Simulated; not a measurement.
# N₂HO (doublet): PBE, BLYP, r2SCAN, B97M-V, PBE0, B3LYP, wB97M-V over vertical spin and charge gaps, def2-QZVPP

Aim: run N₂HO (doublet) with these functionals over vertical spin and charge gaps, and hold them against the top wave-function level at the same points.

Computed with an electronic-structure code, Gaussian basis. Level: def2-QZVPP, all electrons in the functionals.

To be run: PBE, BLYP, r2SCAN, B97M-V, PBE0, B3LYP, wB97M-V, at charge 0, doublet; charge 0, quartet; charge 1, singlet; charge 1, triplet.

2 further runs of the same task are left out: 2 set aside as unsound or not needed.

## 1. The geometry

The geometry is a PBE0/def2-TZVP stationary point (not a proven minimum).

4 atoms, charge 0, spin multiplicity 2.

Atoms are counted from 1 here; the program's logs count them from 0.

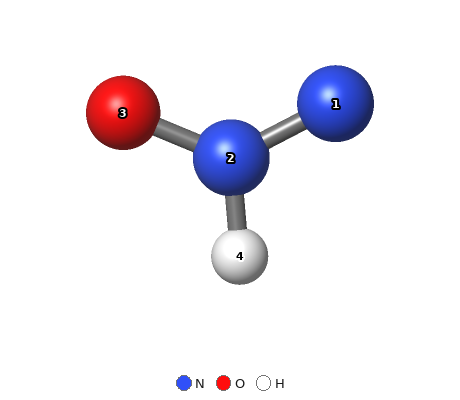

The geometry (nitrogen blue, oxygen red, hydrogen white); atoms are numbered from 1 in the order of the file.

No dispersion term is added; B97M-V, wB97M-V hold VV10 nonlocal correlation. B3LYP takes the VWN-RPA correlation.

The geometry shown and the zero of energy belong to the point charge 0, doublet. The yardstick, UCCSD(T), and other wave-function levels (R restricted, U unrestricted, valence and pair active spaces) come from earlier runs.

## 2. PBE, charge 0, doublet

in.yaml reads:

```yaml
crystal:
  periodic: [false, false, false]
  atoms:
    - {symbol: N, position_ang: [0.000000, -0.220312, 1.164837]}
    - {symbol: N, position_ang: [0.000000, 0.324850, 0.052333]}
    - {symbol: O, position_ang: [0.000000, -0.177561, -1.072728]}
    - {symbol: H, position_ang: [0.000000, 1.365798, 0.113576]}
basis:
  gaussian: {orbitals: "def2-QZVPP.json"}
magnetization: {spin_polarized: true, initial_magnetization: 1}
hamiltonian: {xc: {name: PBE}}
output: {orbitals: {seedname: orbitals}}
```

Run with:

```sh
dft run in.yaml --threads 1 --pin off --events-out ev --progress --plain --max-ram 2393MiB
```

The program printed, shortened:

```text
Functional definition: PBE
  name "PBE"
  cite "Perdew, Burke & Ernzerhof, Phys. Rev. Lett. 77, 3865 (1996) doi:10.1103/PhysRevLett.77.3865"
  parent pbe
[...]
586 factors; their error is unknown
[...]
mean field -5036.34101387 eV, -185.0821185051 hartree, gradient 2.8e-5 eV, S^2 0.759586; 4 other end points of the search recorded, 0 dependent functions left out
reference -5036.34104633 eV, -185.0821196981 hartree; 12, 11 occupied and 189, 190 virtual orbitals, 586 factors
Total energy: -5036.34104633 eV, -185.0821196981 hartree
```

Run time: 13 s. Hardware: 1 thread of Arm Neoverse V1, shared host; peak memory 0.3 GiB.

From the report: ⟨S²⟩ of the determinant 0.760 (pure doublet: 0.75).

## 3. PBE, charge 0, quartet

in.yaml, as its differences from that of step 2:

```diff
@@ -9,3 +9,3 @@
   gaussian: {orbitals: "def2-QZVPP.json"}
-magnetization: {spin_polarized: true, initial_magnetization: 1}
+magnetization: {spin_polarized: true, initial_magnetization: 3}
 hamiltonian: {xc: {name: PBE}}
```

The command is unchanged.

The program printed, shortened:

```text
Functional definition: PBE
  name "PBE"
  cite "Perdew, Burke & Ernzerhof, Phys. Rev. Lett. 77, 3865 (1996) doi:10.1103/PhysRevLett.77.3865"
  parent pbe
[...]
586 factors; their error is unknown
[...]
mean field -5032.88747434 eV, -184.9552032684 hartree, gradient 3.6e-5 eV, S^2 3.756631; 4 other end points of the search recorded, 0 dependent functions left out
reference -5032.88750750 eV, -184.9552044871 hartree; 13, 10 occupied and 188, 191 virtual orbitals, 586 factors
Total energy: -5032.88750750 eV, -184.9552044871 hartree
```

Run time: 11 s. Hardware: 1 thread of Arm Neoverse V1, shared host; peak memory 0.31 GiB.

From the report: ⟨S²⟩ of the determinant 3.757 (pure quartet: 3.75).

From charge 0, doublet: +79.6 kcal/mol.

## 4. PBE, charge 1, singlet

in.yaml, as its differences from that of step 3:

```diff
@@ -9,3 +9,4 @@
   gaussian: {orbitals: "def2-QZVPP.json"}
-magnetization: {spin_polarized: true, initial_magnetization: 3}
+total_charge: 1
+magnetization: {spin_polarized: true, initial_magnetization: 0}
 hamiltonian: {xc: {name: PBE}}
```

The command is unchanged.

The program printed, shortened:

```text
Functional definition: PBE
  name "PBE"
  cite "Perdew, Burke & Ernzerhof, Phys. Rev. Lett. 77, 3865 (1996) doi:10.1103/PhysRevLett.77.3865"
  parent pbe
[...]
586 factors; their error is unknown
[...]
mean field -5024.71529765 eV, -184.6548813143 hartree, gradient 6.8e-6 eV, S^2 0.960213; 15 other end points of the search recorded, 0 dependent functions left out
reference -5024.71532460 eV, -184.6548823047 hartree; 11, 11 occupied and 190, 190 virtual orbitals, 586 factors
Total energy: -5024.71532460 eV, -184.6548823047 hartree
```

Wall time 80 s (1 thread of Arm Neoverse V1, shared host); peak memory 0.42 GiB.

From the report: ⟨S²⟩ of the determinant 0.960 (pure singlet: 0.00). The determinant is far from a pure spin state, so its energy mixes those of several spin states (harmless only where they are near-degenerate, as at dissociation).

From charge 0, doublet: +268.1 kcal/mol.

## 5. PBE, charge 1, triplet

in.yaml, as its differences from that of step 4:

```diff
@@ -10,3 +10,3 @@
 total_charge: 1
-magnetization: {spin_polarized: true, initial_magnetization: 0}
+magnetization: {spin_polarized: true, initial_magnetization: 2}
 hamiltonian: {xc: {name: PBE}}
```

Launched as before.

The program printed, shortened:

```text
Functional definition: PBE
  name "PBE"
  cite "Perdew, Burke & Ernzerhof, Phys. Rev. Lett. 77, 3865 (1996) doi:10.1103/PhysRevLett.77.3865"
  parent pbe
[...]
586 factors; their error is unknown
[...]
mean field -5024.91482625 eV, -184.6622138550 hartree, gradient 7.4e-6 eV, S^2 2.024470; 7 other end points of the search recorded, 0 dependent functions left out
reference -5024.91485483 eV, -184.6622149054 hartree; 12, 10 occupied and 189, 191 virtual orbitals, 586 factors
Total energy: -5024.91485483 eV, -184.6622149054 hartree
```

Run time: 24 s. Hardware: 1 thread of Arm Neoverse V1, shared host; peak memory 0.37 GiB.

From the report: ⟨S²⟩ of the determinant 2.024 (pure triplet: 2.00).

From charge 0, doublet: +263.5 kcal/mol.

## 6. BLYP, charge 0, doublet

in.yaml, as its differences from that of step 5:

```diff
@@ -9,5 +9,3 @@
   gaussian: {orbitals: "def2-QZVPP.json"}
-total_charge: 1
-magnetization: {spin_polarized: true, initial_magnetization: 2}
-hamiltonian: {xc: {name: PBE}}
-output: {orbitals: {seedname: orbitals}}
+magnetization: {spin_polarized: true, initial_magnetization: 1}
+hamiltonian: {xc: {name: BLYP}}
```

Same command.

The program printed, shortened:

```text
Functional definition: BLYP
  name "BLYP"
  cite "Becke, Phys. Rev. A 38, 3098 (1988) doi:10.1103/PhysRevA.38.3098"
  cite "Lee, Yang & Parr, Phys. Rev. B 37, 785 (1988) doi:10.1103/PhysRevB.37.785"
[...]
586 factors; their error is unknown
[...]
mean field -5040.91773460 eV, -185.2503098896 hartree, gradient 6.1e-5 eV, S^2 0.758933; 4 other end points of the search recorded, 0 dependent functions left out
reference -5040.91801180 eV, -185.2503200766 hartree; 12, 11 occupied and 189, 190 virtual orbitals, 586 factors
Total energy: -5040.91801180 eV, -185.2503200766 hartree
```

Wall time 13 s (1 thread of Arm Neoverse V1, shared host); peak memory 0.3 GiB.

From the report: ⟨S²⟩ of the determinant 0.759 (pure doublet: 0.75).

## 7. BLYP, charge 0, quartet

in.yaml, as its differences from that of step 6:

```diff
@@ -9,3 +9,3 @@
   gaussian: {orbitals: "def2-QZVPP.json"}
-magnetization: {spin_polarized: true, initial_magnetization: 1}
+magnetization: {spin_polarized: true, initial_magnetization: 3}
 hamiltonian: {xc: {name: BLYP}}
```

Same command.

The program printed, shortened:

```text
Functional definition: BLYP
  name "BLYP"
  cite "Becke, Phys. Rev. A 38, 3098 (1988) doi:10.1103/PhysRevA.38.3098"
  cite "Lee, Yang & Parr, Phys. Rev. B 37, 785 (1988) doi:10.1103/PhysRevB.37.785"
[...]
586 factors; their error is unknown
[...]
mean field -5037.47866365 eV, -185.1239263635 hartree, gradient 3.9e-5 eV, S^2 3.756811; 4 other end points of the search recorded, 0 dependent functions left out
reference -5037.47893740 eV, -185.1239364237 hartree; 13, 10 occupied and 188, 191 virtual orbitals, 586 factors
Total energy: -5037.47893740 eV, -185.1239364237 hartree
```

It took 12 s on 1 thread of Arm Neoverse V1, shared host; peak memory 0.3 GiB.

From the report: ⟨S²⟩ of the determinant 3.757 (pure quartet: 3.75).

From charge 0, doublet: +79.3 kcal/mol.

## 8. BLYP, charge 1, singlet

in.yaml, as its differences from that of step 7:

```diff
@@ -9,3 +9,4 @@
   gaussian: {orbitals: "def2-QZVPP.json"}
-magnetization: {spin_polarized: true, initial_magnetization: 3}
+total_charge: 1
+magnetization: {spin_polarized: true, initial_magnetization: 0}
 hamiltonian: {xc: {name: BLYP}}
```

Same command.

The program printed, shortened:

```text
Functional definition: BLYP
  name "BLYP"
  cite "Becke, Phys. Rev. A 38, 3098 (1988) doi:10.1103/PhysRevA.38.3098"
  cite "Lee, Yang & Parr, Phys. Rev. B 37, 785 (1988) doi:10.1103/PhysRevB.37.785"
[...]
586 factors; their error is unknown
[...]
mean field -5029.36813682 eV, -184.8258700001 hartree, gradient 3.0e-6 eV, S^2 0.973060; 12 other end points of the search recorded, 0 dependent functions left out
reference -5029.36836679 eV, -184.8258784511 hartree; 11, 11 occupied and 190, 190 virtual orbitals, 586 factors
Total energy: -5029.36836679 eV, -184.8258784511 hartree
```

Wall time 82 s (1 thread of Arm Neoverse V1, shared host); peak memory 0.41 GiB.

From the report: ⟨S²⟩ of the determinant 0.973 (pure singlet: 0.00). The determinant is far from a pure spin state, so its energy mixes those of several spin states (harmless only where they are near-degenerate, as at dissociation).

From charge 0, doublet: +266.3 kcal/mol.

## 9. BLYP, charge 1, triplet

in.yaml, as its differences from that of step 8:

```diff
@@ -10,3 +10,3 @@
 total_charge: 1
-magnetization: {spin_polarized: true, initial_magnetization: 0}
+magnetization: {spin_polarized: true, initial_magnetization: 2}
 hamiltonian: {xc: {name: BLYP}}
```

Same command.

The program printed, shortened:

```text
Functional definition: BLYP
  name "BLYP"
  cite "Becke, Phys. Rev. A 38, 3098 (1988) doi:10.1103/PhysRevA.38.3098"
  cite "Lee, Yang & Parr, Phys. Rev. B 37, 785 (1988) doi:10.1103/PhysRevB.37.785"
[...]
586 factors; their error is unknown
[...]
mean field -5029.57971131 eV, -184.8336452190 hartree, gradient 8.2e-6 eV, S^2 2.021990; 7 other end points of the search recorded, 0 dependent functions left out
reference -5029.57994867 eV, -184.8336539419 hartree; 12, 10 occupied and 189, 191 virtual orbitals, 586 factors
Total energy: -5029.57994867 eV, -184.8336539419 hartree
```

It took 26 s on 1 thread of Arm Neoverse V1, shared host; peak memory 0.36 GiB.

From the report: ⟨S²⟩ of the determinant 2.022 (pure triplet: 2.00).

From charge 0, doublet: +261.5 kcal/mol.

## 10. r2SCAN, charge 0, doublet

in.yaml, as its differences from that of step 9:

```diff
@@ -9,4 +9,3 @@
   gaussian: {orbitals: "def2-QZVPP.json"}
-total_charge: 1
-magnetization: {spin_polarized: true, initial_magnetization: 2}
-hamiltonian: {xc: {name: BLYP}}
+magnetization: {spin_polarized: true, initial_magnetization: 1}
+hamiltonian: {xc: {name: r2SCAN}}
```

Launched as before.

The program printed, shortened:

```text
Functional definition: r2SCAN
  name "r2SCAN"
  cite "Furness, Kaplan, Ning, Perdew & Sun, J. Phys. Chem. Lett. 11, 8208 (2020) doi:10.1021/acs.jpclett.0c02405"
  cite "Furness, Kaplan, Ning, Perdew & Sun, J. Phys. Chem. Lett. 11, 9248 (2020) doi:10.1021/acs.jpclett.0c03077"
  parent r2scan
[...]
586 factors; their error is unknown
[...]
mean field -5038.94982076 eV, -185.1779903902 hartree, gradient 7.5e-5 eV, S^2 0.769274; 0 other end points of the search recorded, 0 dependent functions left out
reference -5038.94983109 eV, -185.1779907698 hartree; 12, 11 occupied and 189, 190 virtual orbitals, 586 factors
Total energy: -5038.94983109 eV, -185.1779907698 hartree
```

It took 11 s on 1 thread of Arm Neoverse V1, shared host; peak memory 0.32 GiB.

From the report: ⟨S²⟩ of the determinant 0.769 (pure doublet: 0.75).

## 11. r2SCAN, charge 0, quartet

in.yaml, as its differences from that of step 10:

```diff
@@ -9,3 +9,3 @@
   gaussian: {orbitals: "def2-QZVPP.json"}
-magnetization: {spin_polarized: true, initial_magnetization: 1}
+magnetization: {spin_polarized: true, initial_magnetization: 3}
 hamiltonian: {xc: {name: r2SCAN}}
```

The command is unchanged.

The program printed, shortened:

```text
Functional definition: r2SCAN
  name "r2SCAN"
  cite "Furness, Kaplan, Ning, Perdew & Sun, J. Phys. Chem. Lett. 11, 8208 (2020) doi:10.1021/acs.jpclett.0c02405"
  cite "Furness, Kaplan, Ning, Perdew & Sun, J. Phys. Chem. Lett. 11, 9248 (2020) doi:10.1021/acs.jpclett.0c03077"
  parent r2scan
[...]
586 factors; their error is unknown
[...]
mean field -5035.80009010 eV, -185.0622399233 hartree, gradient 3.9e-5 eV, S^2 3.763942; 1 other end points of the search recorded, 0 dependent functions left out
reference -5035.80010060 eV, -185.0622403091 hartree; 13, 10 occupied and 188, 191 virtual orbitals, 586 factors
Total energy: -5035.80010060 eV, -185.0622403091 hartree
```

Run time: 12 s. Hardware: 1 thread of Arm Neoverse V1, shared host; peak memory 0.32 GiB.

From the report: ⟨S²⟩ of the determinant 3.764 (pure quartet: 3.75).

From charge 0, doublet: +72.6 kcal/mol.

## 12. r2SCAN, charge 1, singlet

in.yaml, as its differences from that of step 11:

```diff
@@ -9,3 +9,4 @@
   gaussian: {orbitals: "def2-QZVPP.json"}
-magnetization: {spin_polarized: true, initial_magnetization: 3}
+total_charge: 1
+magnetization: {spin_polarized: true, initial_magnetization: 0}
 hamiltonian: {xc: {name: r2SCAN}}
```

The command is unchanged.

The program printed, shortened:

```text
Functional definition: r2SCAN
  name "r2SCAN"
  cite "Furness, Kaplan, Ning, Perdew & Sun, J. Phys. Chem. Lett. 11, 8208 (2020) doi:10.1021/acs.jpclett.0c02405"
  cite "Furness, Kaplan, Ning, Perdew & Sun, J. Phys. Chem. Lett. 11, 9248 (2020) doi:10.1021/acs.jpclett.0c03077"
  parent r2scan
[...]
586 factors; their error is unknown
[...]
mean field -5027.44184802 eV, -184.7550801923 hartree, gradient 5.9e-6 eV, S^2 1.038687; 8 other end points of the search recorded, 0 dependent functions left out
reference -5027.44185658 eV, -184.7550805069 hartree; 11, 11 occupied and 190, 190 virtual orbitals, 586 factors
Total energy: -5027.44185658 eV, -184.7550805069 hartree
```

Run time: 97 s. Hardware: 1 thread of Arm Neoverse V1, shared host; peak memory 0.44 GiB.

From the report: ⟨S²⟩ of the determinant 1.039 (pure singlet: 0.00). The determinant is far from a pure spin state, so its energy mixes those of several spin states (harmless only where they are near-degenerate, as at dissociation).

From charge 0, doublet: +265.4 kcal/mol.

## 13. r2SCAN, charge 1, triplet

in.yaml, as its differences from that of step 12:

```diff
@@ -10,3 +10,3 @@
 total_charge: 1
-magnetization: {spin_polarized: true, initial_magnetization: 0}
+magnetization: {spin_polarized: true, initial_magnetization: 2}
 hamiltonian: {xc: {name: r2SCAN}}
```

The command is unchanged.

The program printed, shortened:

```text
Functional definition: r2SCAN
  name "r2SCAN"
  cite "Furness, Kaplan, Ning, Perdew & Sun, J. Phys. Chem. Lett. 11, 8208 (2020) doi:10.1021/acs.jpclett.0c02405"
  cite "Furness, Kaplan, Ning, Perdew & Sun, J. Phys. Chem. Lett. 11, 9248 (2020) doi:10.1021/acs.jpclett.0c03077"
  parent r2scan
[...]
586 factors; their error is unknown
[...]
mean field -5027.67071624 eV, -184.7634909443 hartree, gradient 3.9e-6 eV, S^2 2.052359; 4 other end points of the search recorded, 0 dependent functions left out
reference -5027.67072510 eV, -184.7634912699 hartree; 12, 10 occupied and 189, 191 virtual orbitals, 586 factors
Total energy: -5027.67072510 eV, -184.7634912699 hartree
```

Wall time 36 s (1 thread of Arm Neoverse V1, shared host); peak memory 0.4 GiB.

From the report: ⟨S²⟩ of the determinant 2.052 (pure triplet: 2.00).

From charge 0, doublet: +260.1 kcal/mol.

## 14. B97M-V, charge 0, doublet

in.yaml, as its differences from that of step 13:

```diff
@@ -9,4 +9,3 @@
   gaussian: {orbitals: "def2-QZVPP.json"}
-total_charge: 1
-magnetization: {spin_polarized: true, initial_magnetization: 2}
-hamiltonian: {xc: {name: r2SCAN}}
+magnetization: {spin_polarized: true, initial_magnetization: 1}
+hamiltonian: {xc: {name: B97M-V}}
```

Same command.

The program printed, shortened:

```text
Functional definition: B97M-V
  name "B97M-V"
  cite "Mardirossian & Head-Gordon, J. Chem. Phys. 142, 074111 (2015) doi:10.1063/1.4907719"
  cite "Becke, J. Chem. Phys. 107, 8554 (1997) doi:10.1063/1.475007"
  cite "Vydrov & Van Voorhis, J. Chem. Phys. 133, 244103 (2010) doi:10.1063/1.3521275"
  # Of w^i u^j: cxij and so on, Table III.
[...]
  gx(w, u) = cx00 + cx01*u + cx02*u^2 + (cx10 + cx11*u)*w
[...]
  gos(w, u) = cos00 + cos01*u + cos03*u^3 + cos10*w + cos32*w^3*u^2
[...]
      + integral(e_c_pw_mod_opposite_spin*gos(b97_w_opposite, b97_u_opposite)) + vv10(b, c)
586 factors; their error is unknown
[...]
mean field -5040.14644095 eV, -185.2219653710 hartree, gradient 4.7e-5 eV, S^2 0.770269; 0 other end points of the search recorded, 0 dependent functions left out
reference -5040.14648484 eV, -185.2219669839 hartree; 12, 11 occupied and 189, 190 virtual orbitals, 586 factors
Total energy: -5040.14648484 eV, -185.2219669839 hartree
```

It took 19 s on 1 thread of Arm Neoverse V1, shared host; peak memory 0.37 GiB.

From the report: ⟨S²⟩ of the determinant 0.770 (pure doublet: 0.75).

## 15. B97M-V, charge 0, quartet

in.yaml, as its differences from that of step 14:

```diff
@@ -9,3 +9,3 @@
   gaussian: {orbitals: "def2-QZVPP.json"}
-magnetization: {spin_polarized: true, initial_magnetization: 1}
+magnetization: {spin_polarized: true, initial_magnetization: 3}
 hamiltonian: {xc: {name: B97M-V}}
```

Launched as before.

The program printed, shortened:

```text
Functional definition: B97M-V
  name "B97M-V"
  cite "Mardirossian & Head-Gordon, J. Chem. Phys. 142, 074111 (2015) doi:10.1063/1.4907719"
  cite "Becke, J. Chem. Phys. 107, 8554 (1997) doi:10.1063/1.475007"
  cite "Vydrov & Van Voorhis, J. Chem. Phys. 133, 244103 (2010) doi:10.1063/1.3521275"
  # Of w^i u^j: cxij and so on, Table III.
[...]
  gx(w, u) = cx00 + cx01*u + cx02*u^2 + (cx10 + cx11*u)*w
[...]
  gos(w, u) = cos00 + cos01*u + cos03*u^3 + cos10*w + cos32*w^3*u^2
[...]
      + integral(e_c_pw_mod_opposite_spin*gos(b97_w_opposite, b97_u_opposite)) + vv10(b, c)
586 factors; their error is unknown
[...]
mean field -5036.95886205 eV, -185.1048240069 hartree, gradient 4.1e-5 eV, S^2 3.763118; 1 other end points of the search recorded, 0 dependent functions left out
reference -5036.95890697 eV, -185.1048256577 hartree; 13, 10 occupied and 188, 191 virtual orbitals, 586 factors
Total energy: -5036.95890697 eV, -185.1048256577 hartree
```

It took 19 s on 1 thread of Arm Neoverse V1, shared host; peak memory 0.37 GiB.

From the report: ⟨S²⟩ of the determinant 3.763 (pure quartet: 3.75).

From charge 0, doublet: +73.5 kcal/mol.

## 16. B97M-V, charge 1, singlet

in.yaml, as its differences from that of step 15:

```diff
@@ -9,3 +9,4 @@
   gaussian: {orbitals: "def2-QZVPP.json"}
-magnetization: {spin_polarized: true, initial_magnetization: 3}
+total_charge: 1
+magnetization: {spin_polarized: true, initial_magnetization: 0}
 hamiltonian: {xc: {name: B97M-V}}
```

Same command.

The program printed, shortened:

```text
Functional definition: B97M-V
  name "B97M-V"
  cite "Mardirossian & Head-Gordon, J. Chem. Phys. 142, 074111 (2015) doi:10.1063/1.4907719"
  cite "Becke, J. Chem. Phys. 107, 8554 (1997) doi:10.1063/1.475007"
  cite "Vydrov & Van Voorhis, J. Chem. Phys. 133, 244103 (2010) doi:10.1063/1.3521275"
  # Of w^i u^j: cxij and so on, Table III.
[...]
  gx(w, u) = cx00 + cx01*u + cx02*u^2 + (cx10 + cx11*u)*w
[...]
  gos(w, u) = cos00 + cos01*u + cos03*u^3 + cos10*w + cos32*w^3*u^2
[...]
      + integral(e_c_pw_mod_opposite_spin*gos(b97_w_opposite, b97_u_opposite)) + vv10(b, c)
586 factors; their error is unknown
[...]
mean field -5028.59395798 eV, -184.7974194525 hartree, gradient 7.4e-6 eV, S^2 1.040499; 7 other end points of the search recorded, 0 dependent functions left out
reference -5028.59399631 eV, -184.7974208610 hartree; 11, 11 occupied and 190, 190 virtual orbitals, 586 factors
Total energy: -5028.59399631 eV, -184.7974208610 hartree
```

Wall time 2.5 min (1 thread of Arm Neoverse V1, shared host); peak memory 0.5 GiB.

From the report: ⟨S²⟩ of the determinant 1.040 (pure singlet: 0.00). The determinant is far from a pure spin state, so its energy mixes those of several spin states (harmless only where they are near-degenerate, as at dissociation).

From charge 0, doublet: +266.4 kcal/mol.

## 17. B97M-V, charge 1, triplet

in.yaml, as its differences from that of step 16:

```diff
@@ -10,3 +10,3 @@
 total_charge: 1
-magnetization: {spin_polarized: true, initial_magnetization: 0}
+magnetization: {spin_polarized: true, initial_magnetization: 2}
 hamiltonian: {xc: {name: B97M-V}}
```

The command is unchanged.

The program printed, shortened:

```text
Functional definition: B97M-V
  name "B97M-V"
  cite "Mardirossian & Head-Gordon, J. Chem. Phys. 142, 074111 (2015) doi:10.1063/1.4907719"
  cite "Becke, J. Chem. Phys. 107, 8554 (1997) doi:10.1063/1.475007"
  cite "Vydrov & Van Voorhis, J. Chem. Phys. 133, 244103 (2010) doi:10.1063/1.3521275"
  # Of w^i u^j: cxij and so on, Table III.
[...]
  gx(w, u) = cx00 + cx01*u + cx02*u^2 + (cx10 + cx11*u)*w
[...]
  gos(w, u) = cos00 + cos01*u + cos03*u^3 + cos10*w + cos32*w^3*u^2
[...]
      + integral(e_c_pw_mod_opposite_spin*gos(b97_w_opposite, b97_u_opposite)) + vv10(b, c)
586 factors; their error is unknown
[...]
mean field -5028.94103144 eV, -184.8101741668 hartree, gradient 8.8e-6 eV, S^2 2.045801; 4 other end points of the search recorded, 0 dependent functions left out
reference -5028.94107061 eV, -184.8101756061 hartree; 12, 10 occupied and 189, 191 virtual orbitals, 586 factors
Total energy: -5028.94107061 eV, -184.8101756061 hartree
```

Run time: 59 s. Hardware: 1 thread of Arm Neoverse V1, shared host; peak memory 0.46 GiB.

From the report: ⟨S²⟩ of the determinant 2.046 (pure triplet: 2.00).

From charge 0, doublet: +258.4 kcal/mol.

(Part 1 of 2 ends here.)
